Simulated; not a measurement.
**Geometry relaxation, with input and output: EuCuSF (part 1 of 3)**

- system: EuCuSF (P1, 16 atoms in the cell)
- method: DFT PBEsol+U, scalar-relativistic, plane waves, PAW, Ueff = 4 eV on Eu f; Ueff = 4 eV on Cu d, spin-polarised

The structure derives from an entry of the Crystallography Open Database. It belongs to a series of runs on one base structure; here: the perfect supercell shaken and relaxed. Figures and captions count atoms from 1; the log counts them from 0 in places.

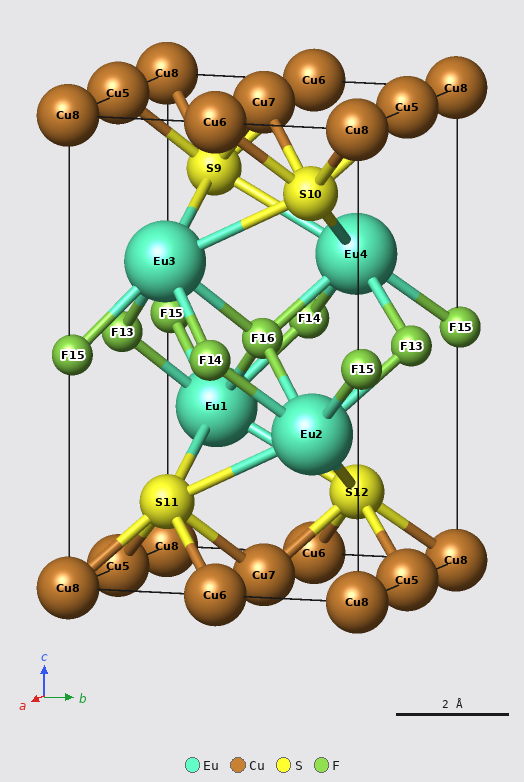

**Figure 1.** The starting structure (ball-and-stick view of the cell of the calculation, seen slightly off an axis; atoms are numbered from 1 in the order of the input). An atom can appear more than once, as a periodic image.

## Input file
```yaml
crystal:
  lattice:
    - [-3.8782127619, 3.8782127619, 0.0]
    - [-3.8782127619, -3.8782127619, 0.0]
    - [0.0, 0.0, 8.5738362185]
  atoms:
    - { symbol: Eu, position: [0.2527861999, 0.2549629895, 0.3256210104], spin: 7.37 }
    - { symbol: Eu, position: [0.7548148547, 0.7563638987, 0.3259583011], spin: 7.37 }
    - { symbol: Eu, position: [0.7602533751, 0.2499034757, 0.6772431541], spin: 7.37 }
    - { symbol: Eu, position: [0.2509205417, 0.737309778, 0.662632421], spin: 7.37 }
    - { symbol: Cu, position: [0.4911750036, -0.0046813983, 0.0019466529] }
    - { symbol: Cu, position: [-0.0111155629, 0.5016218254, -0.0003593894] }
    - { symbol: Cu, position: [0.4882070947, 0.4984016883, -0.0025855647] }
    - { symbol: Cu, position: [0.9986568223, 0.9956371718, -0.0002177913] }
    - { symbol: S, position: [0.2505831441, 0.2454703177, 0.8291843651] }
    - { symbol: S, position: [0.7448372844, 0.7477493738, 0.8344611855] }
    - { symbol: S, position: [0.7527990704, 0.254290803, 0.1683854896] }
    - { symbol: S, position: [0.2460999949, 0.7378674056, 0.1586594048] }
    - { symbol: F, position: [0.4913399154, 0.0093898804, 0.4974531809] }
    - { symbol: F, position: [0.0024762399, 0.4880171811, 0.496810459] }
    - { symbol: F, position: [-0.0129697784, 1.0064576221, 0.4921686872] }
    - { symbol: F, position: [0.4957593196, 0.4961012355, 0.498232305] }
basis:
  ecutwfc: 420
  xc_grid: 2
kpoints:
  mp_grid: { grid: [3, 3, 2], shift: [0.0, 0.0, 0.5] }
hamiltonian:
  xc: pbesol
  hubbard:
    sites:
      - { species: Eu, l: f, u_eff: 4.0 }
      - { species: Cu, l: d, u_eff: 4.0 }
scf:
  occupations: { method: gaussian, width: 0.02 }
  lower_state_search: "off"
output:
  forces: true
  stress: false
  eigenvalues: true
  populations: true
  hubbard: { sites: [{ species: Eu, l: f }] }
magnetization:
  spin_polarized: true
relax:
  adjacent_minimum: "off"
  f_tol: 0.03
  max_steps: 25
```

Hardware: 8 threads of Intel Xeon @ 2.60GHz (Ice Lake), 24 GiB of memory available, shared host.

Launch command:
```bash
dft run input.yaml --threads 8 --pin off --max-ram 14336MiB --backend cpu --events-out ev --progress --plain --runs-dir out
```

## Log
```
Eu: projections on atomic orbitals take those of the free atom [Kr 4d10] 4f7 5s2 5p6 5d0 6s2, of charge +0.00 (hamiltonian.pseudopotentials.projection_atoms); the dataset's partial waves leave at most 1.0e-3 of an orbital's norm unspanned inside its sphere
Cu: projections on atomic orbitals take those of the free atom [Ne] 3s2 3p6 3d10 4s1, of charge +0.00 (hamiltonian.pseudopotentials.projection_atoms); the dataset's partial waves leave at most 2.0e-6 of an orbital's norm unspanned inside its sphere
S: projections on atomic orbitals take those of the free atom [Ne] 3s2 3p4, of charge +0.00 (hamiltonian.pseudopotentials.projection_atoms); the dataset's partial waves leave at most 1.6e-7 of an orbital's norm unspanned inside its sphere
F: projections on atomic orbitals take those of the free atom [He] 2s2 2p5, of charge +0.00 (hamiltonian.pseudopotentials.projection_atoms); the dataset's partial waves leave at most 1.6e-8 of an orbital's norm unspanned inside its sphere
Engine: dft, x86_64-unknown-linux-gnu
Pseudopotentials: kind: paw
Pseudopotential: Eu, paw, valence charge 17, recommended cutoff 420 eV (normal), Eu.paw
Pseudopotential: Cu, paw, valence charge 19, recommended cutoff 420 eV (normal), Cu.paw
Pseudopotential: S, paw, valence charge 6, recommended cutoff 420 eV (normal), S.paw
Pseudopotential: F, paw, valence charge 7, recommended cutoff 420 eV (normal), F.paw
Functional definition: PBEsol
  exchange = pbesol_x
  correlation = pbesol_c
Crystal: 16 atoms, lattice volume = 257.910 Å³
Basis set: ecut = 420 eV, 5017 PW (Γ), exchange–correlation on 80×80×120 points (8 copies of the dense FFT grid, shifted against one another)
Bands: 136, of which v1, the nominal top of the filled ones, is band 98 counted from 1 (97 counted from 0)
Symmetry: 1 space group operations
Space group: P1 (ITA 1), of the structure as read, at distance tolerance 6.4e-5 Å
Magnetic group: BNS 1.1 (UNI 1), of the structure as read, at distance tolerance 6.4e-5 Å
k-points: 9 of 18 (time reversal used)
Non-local potential: Eu, projectors of the file, l = 0: 3, l = 1: 2, l = 2: 2, l = 3: 3
Non-local potential: Cu, projectors of the file, l = 0: 3, l = 1: 2, l = 2: 3, l = 3: 1
Non-local potential: S, projectors of the file, l = 0: 2, l = 1: 2, l = 2: 2
Non-local potential: F, projectors of the file, l = 0: 2, l = 1: 2, l = 2: 1
PAW form: soft (Blöchl's): semilocal exchange-correlation on the pseudo side does not see the compensation charge
PAW frozen core: Eu, regenerated for the run's functional, and the local potential with it (the file was generated under x = pbe(κ = 0.804, μ = 0.2195149727645171), c = pbe(β = 0.06672455060314922))
PAW frozen core: Cu, regenerated for the run's functional, and the local potential with it (the file was generated under x = pbe(κ = 0.804, μ = 0.2195149727645171), c = pbe(β = 0.06672455060314922))
PAW frozen core: S, regenerated for the run's functional, and the local potential with it (the file was generated under x = pbe(κ = 0.804, μ = 0.2195149727645171), c = pbe(β = 0.06672455060314922))
PAW frozen core: F, regenerated for the run's functional, and the local potential with it (the file was generated under x = pbe(κ = 0.804, μ = 0.2195149727645171), c = pbe(β = 0.06672455060314922))
PAW one-centre angular grid: Eu, 590 points (default); XC on 64 Gauss nodes
PAW one-centre angular grid: Cu, 590 points (default); XC on 64 Gauss nodes
PAW one-centre angular grid: S, 110 points (default); XC on 64 Gauss nodes
PAW one-centre angular grid: F, 110 points (default); XC on 64 Gauss nodes
Initial density: superposition of atomic densities (chi_scale 0.1, normalization cell, long waves kept whole (reshape's long-wave potential 6.13 eV rms))
Starting moments: Σ|m| = 29.48 μB on 4 of 16 sites
Initial wavefunctions: pseudopotential atomic-orbital guess
Functional: x = pbesol(κ = 0.804, μ = 0.12345679012345678), c = pbesol(β = 0.046)
SCF iter   1: F=—  HF=-68027.940942 eV  |F-HF|=—  |Δ(HF+E_count)|=         —  Δρ=3.57e-1 (↑3.57e-1 ↓3.51e-1)  dr2=3.89e3  dr2_m=8.31e1  M=27.556 μB ∫|m|=27.685 μB  β_m=1.00  ethr=3.10e-3  ⟨swp⟩=10.6  Hψ=13648  notcnv=0  defer=36
preconditioner: auto → Kerker (q_TF=auto, 2.606 Å⁻¹)  [metal: Δε(μ)=0.013 eV  Ē_g=15.818 eV  σ=0.020 eV  W_gap=0.34  n_scr=74 (ndim 8)  ℏωp=28.9 eV  f_vac=0.000  D(μ)=19.32/eV (n_scr^D=206)]
spin=Collinear: Kerker preconditioning applied to the charge; magnetization (m = ρ↑ − ρ↓) channel mixes plain (no charge-response kernel on spin).
SCF iter   2: F=—  HF=-67815.844020 eV  |F-HF|=—  |Δ(HF+E_count)|=    2.12e2  Δρ=4.48e-1 (↑4.48e-1 ↓1.14e-1)  dr2=1.36e3  dr2_m=1.05e2  M=13.269 μB ∫|m|=14.465 μB  β_m=0.30  ethr=3.10e-3  ⟨swp⟩=5.3  Hψ=8015  notcnv=0  defer=310
SCF iter   3: F=—  HF=-67939.127128 eV  |F-HF|=—  |Δ(HF+E_count)|=    1.23e2  Δρ=7.36e-1 (↑4.48e-1 ↓7.36e-1)  dr2=3.31e3  dr2_m=2.22e2  M=1.358 μB ∫|m|=2.339 μB  β_m=0.30  ethr=3.10e-3  ⟨swp⟩=5.3  Hψ=8442  notcnv=0  defer=335
SCF iter   4: F=—  HF=-67813.784096 eV  |F-HF|=—  |Δ(HF+E_count)|=    1.25e2  Δρ=4.21e-1 (↑3.42e-1 ↓4.21e-1)  dr2=1.33e3  dr2_m=1.02e2  M=12.700 μB ∫|m|=13.030 μB  β_m=0.30  ethr=3.10e-3  ⟨swp⟩=8.6  Hψ=9055  notcnv=0  defer=356
SCF iter   5: F=—  HF=-67810.865463 eV  |F-HF|=—  |Δ(HF+E_count)|=    2.92e0  Δρ=3.95e-1 (↑3.95e-1 ↓3.33e-1)  dr2=1.69e3  dr2_m=3.63e1  M=6.841 μB ∫|m|=7.167 μB  β_m=0.30  ethr=3.10e-3  ⟨swp⟩=9.5  Hψ=6807  notcnv=0  defer=382
SCF iter   6: F=—  HF=-67831.591957 eV  |F-HF|=—  |Δ(HF+E_count)|=    2.07e1  Δρ=3.81e-1 (↑3.81e-1 ↓3.66e-1)  dr2=1.68e3  dr2_m=3.88e1  M=8.434 μB ∫|m|=8.575 μB  β_m=0.30  ethr=3.10e-3  ⟨swp⟩=12.8  Hψ=8459  notcnv=0  defer=404
SCF iter   7: F=—  HF=-67766.698586 eV  |F-HF|=—  |Δ(HF+E_count)|=    6.49e1  Δρ=2.91e-1 (↑2.91e-1 ↓2.67e-1)  dr2=7.12e2  dr2_m=6.81e1  M=16.531 μB ∫|m|=16.634 μB  β_m=0.30  ethr=3.10e-3  ⟨swp⟩=12.0  Hψ=9046  notcnv=0  defer=407
SCF iter   8: F=—  HF=-67758.214053 eV  |F-HF|=—  |Δ(HF+E_count)|=    8.48e0  Δρ=2.73e-1 (↑2.73e-1 ↓2.24e-1)  dr2=4.07e1  dr2_m=1.38e2  M=27.556 μB ∫|m|=27.567 μB  β_m=1.00  ethr=3.10e-3  ⟨swp⟩=7.4  Hψ=6235  notcnv=0  defer=363
SCF iter   9: F=—  HF=-67746.087851 eV  |F-HF|=—  |Δ(HF+E_count)|=    1.21e1  Δρ=1.04e-1 (↑1.04e-1 ↓2.81e-2)  dr2=2.50e1  dr2_m=7.72e0  M=28.000 μB ∫|m|=28.533 μB  β_m=1.00  ethr=3.10e-3  ⟨swp⟩=4.4  Hψ=5880  notcnv=0  defer=363
SCF iter  10: F=—  HF=-67759.900058 eV  |F-HF|=—  |Δ(HF+E_count)|=    1.38e1  Δρ=7.00e-2 (↑7.00e-2 ↓1.76e-2)  dr2=2.23e1  dr2_m=2.23e0  M=28.000 μB ∫|m|=28.501 μB  β_m=0.30  ethr=3.10e-3  ⟨swp⟩=9.2  Hψ=6190  notcnv=0  defer=365
Mixer restart at iter 10: flushing history
spin-set hold released at iteration 10 (site moments contracting): the magnetisation degrees of freedom join the quasi-Newton model from the next iteration; the mixer history was flushed
SCF iter  11: F=—  HF=-67765.551958 eV  |F-HF|=—  |Δ(HF+E_count)|=    5.65e0  Δρ=3.66e-2 (↑3.66e-2 ↓1.29e-2)  dr2=9.04e0  dr2_m=4.94e-1  M=28.000 μB ∫|m|=28.498 μB  β_m=0.52  ethr=3.10e-3  ⟨swp⟩=8.3  Hψ=6988  notcnv=0  defer=362
SCF iter  12: F=—  HF=-67773.782677 eV  |F-HF|=—  |Δ(HF+E_count)|=    8.23e0  Δρ=1.08e-2 (↑8.80e-3 ↓1.08e-2)  dr2=2.18e0  dr2_m=3.14e-2  M=28.000 μB ∫|m|=28.422 μB  β_m=0.54  ethr=3.10e-3  ⟨swp⟩=8.9  Hψ=9855  notcnv=0  defer=457
SCF iter  13: F=—  HF=-67773.898403 eV  |F-HF|=—  |Δ(HF+E_count)|=   1.16e-1  Δρ=1.13e-2 (↑1.13e-2 ↓1.06e-2)  dr2=7.87e-1  dr2_m=4.34e-2  M=28.000 μB ∫|m|=28.363 μB  β_m=0.54  ethr=1.11e-3  ⟨swp⟩=8.5  Hψ=7314  notcnv=0  defer=410
SCF iter  14: F=—  HF=-67773.795994 eV  |F-HF|=—  |Δ(HF+E_count)|=   1.02e-1  Δρ=5.05e-3 (↑5.05e-3 ↓3.80e-3)  dr2=2.84e-1  dr2_m=2.14e-2  M=28.000 μB ∫|m|=28.361 μB  β_m=0.68  ethr=4.02e-4  ⟨swp⟩=4.7  Hψ=4761  notcnv=0  defer=416
SCF iter  15: F=—  HF=-67773.762182 eV  |F-HF|=—  |Δ(HF+E_count)|=   3.38e-2  Δρ=2.23e-3 (↑2.23e-3 ↓1.81e-3)  dr2=8.12e-2  dr2_m=1.26e-3  M=28.000 μB ∫|m|=28.365 μB  β_m=0.66  ethr=1.45e-4  ⟨swp⟩=6.0  Hψ=4186  notcnv=0  defer=437
SCF iter  16: F=—  HF=-67773.746590 eV  |F-HF|=—  |Δ(HF+E_count)|=   1.56e-2  Δρ=1.20e-3 (↑1.20e-3 ↓9.61e-4)  dr2=1.86e-2  dr2_m=3.36e-4  M=28.000 μB ∫|m|=28.356 μB  β_m=0.65  ethr=4.14e-5  ⟨swp⟩=6.6  Hψ=5689  notcnv=0  defer=416
SCF iter  17: F=—  HF=-67773.744372 eV  |F-HF|=—  |Δ(HF+E_count)|=   2.22e-3  Δρ=6.44e-4 (↑6.44e-4 ↓6.32e-4)  dr2=5.97e-3  dr2_m=1.27e-5  M=28.000 μB ∫|m|=28.354 μB  β_m=0.74  ethr=9.47e-6  ⟨swp⟩=5.6  Hψ=4089  notcnv=0  defer=403
SCF iter  18: F=—  HF=-67773.744471 eV  |F-HF|=—  |Δ(HF+E_count)|=   9.96e-5  Δρ=6.75e-4 (↑6.75e-4 ↓6.46e-4)  dr2=3.21e-3  dr2_m=1.32e-5  M=28.000 μB ∫|m|=28.352 μB  β_m=0.59  ethr=3.04e-6  ⟨swp⟩=4.1  Hψ=4661  notcnv=0  defer=386
SCF iter  19: F=—  HF=-67773.743850 eV  |F-HF|=—  |Δ(HF+E_count)|=   6.21e-4  Δρ=3.25e-4 (↑3.25e-4 ↓2.39e-4)  dr2=8.57e-4  dr2_m=2.47e-5  M=28.000 μB ∫|m|=28.352 μB  β_m=0.52  ethr=1.64e-6  ⟨swp⟩=3.2  Hψ=4443  notcnv=0  defer=372
SCF iter  20: F=—  HF=-67773.743726 eV  |F-HF|=—  |Δ(HF+E_count)|=   1.24e-4  Δρ=9.99e-5 (↑9.99e-5 ↓8.91e-5)  dr2=1.72e-4  dr2_m=1.30e-6  M=28.000 μB ∫|m|=28.350 μB  β_m=0.76  ethr=4.37e-7  ⟨swp⟩=3.2  Hψ=3429  notcnv=0  defer=380
SCF iter  21: F=—  HF=-67773.743724 eV  |F-HF|=—  |Δ(HF+E_count)|=   2.81e-6  Δρ=4.01e-5 (↑4.01e-5 ↓3.96e-5)  dr2=6.22e-5  dr2_m=2.21e-7  M=28.000 μB ∫|m|=28.349 μB  β_m=0.88  ethr=8.76e-8  ⟨swp⟩=3.3  Hψ=3167  notcnv=0  defer=366
SCF iter  22: F=-67773.743698 eV  HF=-67773.743717 eV  |F-HF|=1.91e-5  |Δ(HF+E_count)|=   6.51e-6  Δρ=4.06e-5 (↑4.06e-5 ↓2.63e-5)  dr2=1.86e-5  dr2_m=5.86e-7  M=28.000 μB ∫|m|=28.349 μB  ethr=1.15e-8  ⟨swp⟩=15.7  Hψ=19143  notcnv=0
SCF 1 converged in 22 iterations: F = -67773.743698 eV  dr2 = 1.86e-5
  greatest PAW one-centre occupation: 1.000 electrons in one spin orbital (limit 2), on the Eu atom at site 0 (counted from 0), in its partial waves of l = 0
relax step   1: F+E_penalty+E_count = -67773.74369811 eV  Δ(F+E_penalty+E_count) = +0.000e0 eV  max|allowed force component| = 4.870e-1 eV/Å  Δτ_max = 0.0000 Å  (22 SCF iters, dr2 threshold 2.25e-5 eV, accepted)
Initial density: handed on by an earlier stage of this run
Starting moments: Σ|m| = 29.48 μB on 4 of 16 sites; this step starts from the density that it was given
Initial wavefunctions: those handed on with the density
iter 1 solved again at ethr=7.42e-4 eV; its pass at ethr=3.10e-3 eV (dr2=1.45e0 eV) is discarded
SCF iter   1: F=—  HF=-67765.887481 eV  |F-HF|=—  |Δ(HF+E_count)|=         —  Δρ=8.57e-2 (↑8.57e-2 ↓6.55e-2)  dr2=1.45e0  dr2_m=1.33e1  M=28.000 μB ∫|m|=28.341 μB  β_m=0.30  ethr=7.42e-4  ⟨swp⟩=1.0  Hψ=10993  notcnv=0  defer=368
preconditioner: auto → Resta (q_TF=auto, 2.606 Å⁻¹)  ε∞=5.9  [insulator: Δε(μ)=1.637 eV  Ē_g=13.087 eV  σ=0.020 eV  W_gap=1.00  n_scr=74 (ndim 8)  ℏωp=28.9 eV  f_vac=0.017  D(μ)=0.00/eV (n_scr^D=0)  ε∞_Penn≈5.9]
spin=Collinear: Resta preconditioning applied to the charge; magnetization (m = ρ↑ − ρ↓) channel mixes plain (no charge-response kernel on spin).
SCF iter   2: F=—  HF=-67769.841728 eV  |F-HF|=—  |Δ(HF+E_count)|=    3.95e0  Δρ=6.11e-2 (↑6.11e-2 ↓4.80e-2)  dr2=5.38e-1  dr2_m=6.97e0  M=28.000 μB ∫|m|=28.350 μB  β_m=0.65  ethr=7.41e-4  ⟨swp⟩=3.2  Hψ=4594  notcnv=0  defer=368
SCF iter   3: F=—  HF=-67773.867847 eV  |F-HF|=—  |Δ(HF+E_count)|=    4.03e0  Δρ=8.96e-3 (↑8.96e-3 ↓2.87e-3)  dr2=1.90e-1  dr2_m=5.34e-2  M=28.000 μB ∫|m|=28.320 μB  β_m=0.54  ethr=2.74e-4  ⟨swp⟩=4.2  Hψ=6253  notcnv=0  defer=372
SCF iter   4: F=—  HF=-67773.793266 eV  |F-HF|=—  |Δ(HF+E_count)|=   7.46e-2  Δρ=1.63e-3 (↑1.31e-3 ↓1.63e-3)  dr2=7.96e-3  dr2_m=2.71e-3  M=28.000 μB ∫|m|=28.349 μB  β_m=0.60  ethr=9.67e-5  ⟨swp⟩=4.7  Hψ=4733  notcnv=0  defer=375
SCF iter   5: F=—  HF=-67773.793060 eV  |F-HF|=—  |Δ(HF+E_count)|=   2.06e-4  Δρ=4.93e-4 (↑4.42e-4 ↓4.93e-4)  dr2=1.13e-3  dr2_m=2.04e-4  M=28.000 μB ∫|m|=28.350 μB  β_m=0.64  ethr=4.06e-6  ⟨swp⟩=2.7  Hψ=4403  notcnv=0  defer=363
SCF iter   6: F=—  HF=-67773.793080 eV  |F-HF|=—  |Δ(HF+E_count)|=   2.02e-5  Δρ=3.65e-4 (↑3.65e-4 ↓3.29e-4)  dr2=7.75e-4  dr2_m=3.00e-5  M=28.000 μB ∫|m|=28.349 μB  β_m=0.54  ethr=5.78e-7  ⟨swp⟩=2.6  Hψ=4256  notcnv=0  defer=363
SCF iter   7: F=—  HF=-67773.792907 eV  |F-HF|=—  |Δ(HF+E_count)|=   1.73e-4  Δρ=1.25e-4 (↑1.25e-4 ↓1.09e-4)  dr2=1.30e-4  dr2_m=4.74e-6  M=28.000 μB ∫|m|=28.349 μB  β_m=0.56  ethr=3.96e-7  ⟨swp⟩=2.0  Hψ=4203  notcnv=0  defer=363
SCF iter   8: F=—  HF=-67773.792896 eV  |F-HF|=—  |Δ(HF+E_count)|=   1.08e-5  Δρ=6.18e-5 (↑6.18e-5 ↓4.95e-5)  dr2=3.95e-5  dr2_m=1.55e-6  M=28.000 μB ∫|m|=28.350 μB  β_m=0.57  ethr=6.61e-8  ⟨swp⟩=2.0  Hψ=3829  notcnv=0  defer=363
SCF iter   9: F=-67773.792892 eV  HF=-67773.792893 eV  |F-HF|=1.42e-6  |Δ(HF+E_count)|=   2.36e-6  Δρ=1.93e-5 (↑1.93e-5 ↓1.89e-5)  dr2=5.82e-6  dr2_m=9.61e-8  M=28.000 μB ∫|m|=28.350 μB  ethr=7.56e-9  ⟨swp⟩=11.8  Hψ=11829  notcnv=0
SCF 2 converged in 9 iterations: F = -67773.792892 eV  dr2 = 5.82e-6
  greatest PAW one-centre occupation: 1.000 electrons in one spin orbital (limit 2), on the Eu atom at site 3 (counted from 0), in its partial waves of l = 0
```

Timing: the PBEsol+U relaxation behind this (16 atoms in its input) needed 57 s of wall time on 8 threads of Intel Xeon at 2.6 GHz (Ice Lake). The machine was shared, and the program was a development build.
